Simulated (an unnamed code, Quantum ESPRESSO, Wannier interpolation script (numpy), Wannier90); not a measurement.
# Do two codes agree on the Hall response of LiPd?, part 2 of 2

Aim: run one cell of LiPd through two programs and see how far the Hall conductivities agree, and at what cost.

unnamed code, and Quantum ESPRESSO with Wannier90; PBE, plane waves, spinors with spin–orbit coupling; Wannier interpolation.

So far. Step 4 (Interpolation on dense meshes): On the meshes from coarse to fine the spin Hall component z:xy at 300 K reads 128, 127 and 127 (hbar/e) S/cm. The last step changes it by under 1 %, so at the Fermi energy the sum has settled for this model. Step 5 (The state with spin–orbit coupling, Quantum ESPRESSO): The run, held to time reversal, converged; its Fermi energy lies at 11.89 eV on this program's zero.

In doubt: a PseudoDojo file used here is known to give poor structures and forces (step 9), which bears on pressures, cells, forces and phonons.

## Step 9: Sums over the zone

Level of this step: Wannier interpolation of PBE plane-wave DFT on spinors with spin-orbit coupling, PseudoDojo norm-conserving fully relativistic potentials; rigid bands, intrinsic parts (Wannier interpolation script (numpy)).

The same sums are made on Wannier90's model.

A script takes Wannier90's subspace and gauge as they are, with no iterations of its own, and reads the exact spin matrices. Pairs of states closer than 0.02 eV are damped in the spin and orbital sums (the key broadening serves the optics alone). Meshes are rounded to multiples of the Wannier mesh, and the results are averaged over the point group, which imposes its zeros and equalities. 

berry.in reads:

```
seed = w
model = wannier90
reduce_mesh = true
fermi_energy = 11.88779
temperature = 300
threads = 2
electrons = 11
meshes = 35 35 35  70 70 70  105 105 105
outer_window = 6.39 51.95
frozen_window = 6.39 14.89
broadening = 0.05
```

Run with:

```sh
python berry.py berry.in
```

The program printed:

```text
Wannier interpolation of Berry-phase quantities

 bands 54, functions 26, k-points 125 (5 5 5), neighbours 6
 states in the outer window: 48 to 52; frozen: 10 to 14
 subspace: Omega_I = 19.3952 A^2 [...]; least singular value of the projections 2.41e-01; [...]; share on the trial orbitals 0.9908
 total spread 33.0545 A^2
   n      centre (A)                     spread (A^2)
   1    0.0000    0.0000    0.0000     1.6291
   2    0.0000    0.0000    0.0000     1.6291
   3    0.0000    0.0000    0.0000     1.1615
   4    0.0000    0.0000    0.0000     1.1615
   5    0.0000    0.0000    0.0000     1.1615
   6    0.0000    0.0000    0.0000     1.1615
[...]
sums are averaged over 96 operations of the point group (48 with time reversal)
 Fermi level of the model for 11 electrons at 300 K: 11.8571 eV (-31 meV from the typed one)
 model ready after 6 s

 anomalous Hall conductivity at the Fermi level (S/cm)
   mesh            T = 0: yz          zx          xy    |  T: yz          zx          xy       seconds   points summed
   35   35   35          0.0         0.0         0.0  |         0.0         0.0         0.0      25.0     42875
   70   70   70          0.0         0.0         0.0  |         0.0         0.0         0.0       8.9     15000
  105  105  105          0.0         0.0         0.0  |         0.0         0.0         0.0      20.8     35750
 mesh 35 35 35: spin Hall z:xy x:yz y:zx     122.8     122.8     122.8; orbital   -1299.3   -1299.3   -1299.3; Nernst   0.000   0.000   0.000
 mesh 70 70 70: spin Hall z:xy x:yz y:zx     122.1     122.1     122.1; orbital   -1299.8   -1299.8   -1299.8; Nernst   0.000   0.000   0.000
 mesh 105 105 105: spin Hall z:xy x:yz y:zx     121.9     121.9     121.9; orbital   -1299.7   -1299.7   -1299.7; Nernst   0.000   0.000   0.000
 largest part removed by the averaging on the shifted mesh 35 35 35 (noise of model and mesh): ahc 0, shc 0, ohc 4

 at the Fermi level, T = 300 K: states below 11.000, density of states 0.795 /eV a cell
[...]
plasma energies xx yy zz (eV):    6.910    6.910    6.910
[...]
spin Hall conductivity ((hbar/e) S/cm); rows current, columns field
   x         0.0        0.0        0.0
             0.0        0.0      121.9
             0.0     -121.9        0.0
   y         0.0        0.0     -121.9
             0.0        0.0        0.0
           121.9        0.0        0.0
   z         0.0      121.9        0.0
          -121.9        0.0        0.0
             0.0        0.0        0.0
 orbital (atom-centred) Hall conductivity ((hbar/e) S/cm); rows current, columns field
   x         0.0        0.0        0.0
             0.0        0.0    -1299.7
             0.0     1299.7        0.0
   y         0.0        0.0     1299.7
             0.0        0.0        0.0
         -1299.7        0.0        0.0
   z         0.0    -1299.7        0.0
          1299.7        0.0        0.0
             0.0        0.0        0.0
[...]
done after 61 s
```

Wall time 61 s (2 threads of Arm Neoverse V2, shared host); peak memory 0.4 GiB; 2 min of CPU time.

Counting electrons on the dense mesh moves the Fermi energy by -31 meV from the typed one; the mesh and smearing of the self-consistent run and the miss of the model all enter. All sums of the script use the moved value.

The model follows the run's bands within 1.5 eV of the Fermi energy to 12 meV r.m.s. and 71 meV at worst, inside the 50 and 400 meV that were set as limits.

On the meshes from coarse to fine the spin Hall component z:xy at 300 K reads 123, 122 and 122 (hbar/e) S/cm. The last step changes it by under 1 %, so at the Fermi energy the sum has settled for this model.

## Step 10: The two chains compared

Potentials: norm-conserving in the unnamed code, norm-conserving in Quantum ESPRESSO (the same PseudoDojo files). Cutoffs 890 and 952.4 eV, self-consistent meshes 7×7×7 and 5×5×5, smearing 0.05 and 0.05 eV.

| quantity | unnamed code | Quantum ESPRESSO |
| --- | --- | --- |
| spin Hall conductivity ((hbar/e) S/cm) | 127 | 122 |
| miss along the path near the Fermi energy, r.m.s. (eV) | 0.02828 | 0.0119 |

The runs together, line z:xy. Spin Hall conductivity, z:xy against shift of the Fermi energy, zero at the neutral filling; values in (hbar/e) S/cm:

| shift of the Fermi energy (eV) | unnamed code | Quantum ESPRESSO |
| --- | --- | --- |
| -1.4 | 1080 | 1074 |
| -1.2 | 613 | 635 |
| -1.0 | 343 | 348 |
| -0.8 | 313 | 320 |
| -0.6 | 159 | 159 |
| -0.4 | 121 | 119 |
| -0.2 | 112 | 109 |
| 0.0 | 127 | 122 |
| 0.2 | 119 | 118 |
| 0.4 | 109 | 107 |
| 0.6 | 100 | 98 |
| 0.8 | 93.2 | 89.6 |
| 1.0 | 85.5 | 78.6 |
| 1.2 | 69.0 | 48.4 |
| 1.4 | -1.00 | -51.4 |

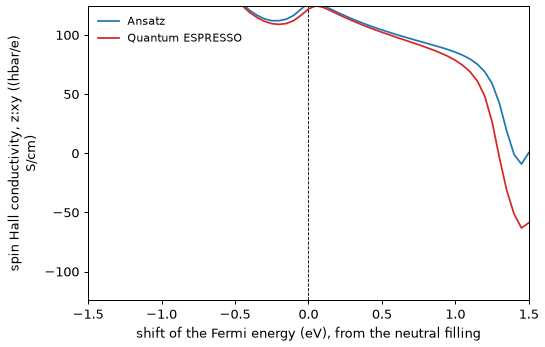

Spin Hall conductivity, z:xy against shift of the Fermi energy.

## Step 11: A check by hand

The volume an atom is 13.19 Å³, and its cube root, d = 2.36 Å, serves as a length scale. One conductance quantum over that length gives (e²/h)/d = 3.874×10⁻⁵ S / 2.36×10⁻⁸ cm = 1642 S/cm. The computed 122 (ħ/e) × S/cm is 0.07 of that. For a sample with a resistivity of 50 μΩ cm (σ = 2×10⁴ S/cm, a value assumed for the example) the spin Hall angle, θ = (2e/ħ) σ_s/σ, would be 2 × 122/20000 = 1.2 %; authors who leave out the factor 2 quote half of that.

## Step 12: Summary of results

```
spin Hall conductivity, unnamed          : 127 (hbar/e) S/cm
spin Hall conductivity, Quantum ESPRESSO : 122 (hbar/e) S/cm
```

**Reading.** The spin Hall conductivities, 127 and 122, differ by 3.9 % of the larger. Over the scan the two curves (z:xy) lie furthest apart at a shift of 1.50 eV (0.6 against -58.7), which is 5.5 % of the larger curve's peak. Both models are summed by one script on like meshes, so this tests the states and the Wannier functions, not the sum. The spin operators differ too: projected for the unnamed code, exact for Quantum ESPRESSO. postw90, at 0 K, on coarse meshes and at the typed Fermi energy (+31 meV from the one used above), gives a spin Hall component z:xy of 103 on 20×20×20; sums at 0 K on such meshes scatter, so these are rough checks. The orbital Hall values in the logs, -1216 and -1300, use the same shells but different trial orbitals. Only the intrinsic part is computed; wherever there are carriers, scattering adds side-jump and skew parts of either sign.

[Logs and program files are shortened in this print: banners, set-up blocks, solver, clock and traceback lines can be left out without a mark of their own.]

[Logs are printed without paths, hosts, clocks, repeated set-up lines and the standing remarks that a program may print on its own settings, such as how far it seeks lower states.]

[Hosts, paths, dates, database ids (printed as entryN), source tags and the programs' standing remarks are cut or masked in the printed files.]

[Where a cell is said to come from a database of computed structures, the database is the Materials Project.]

[Lattice constants of own cells that a recipe calls measured were typed without a cited source.]

[This study's Quantum ESPRESSO runs used version 7.5.]
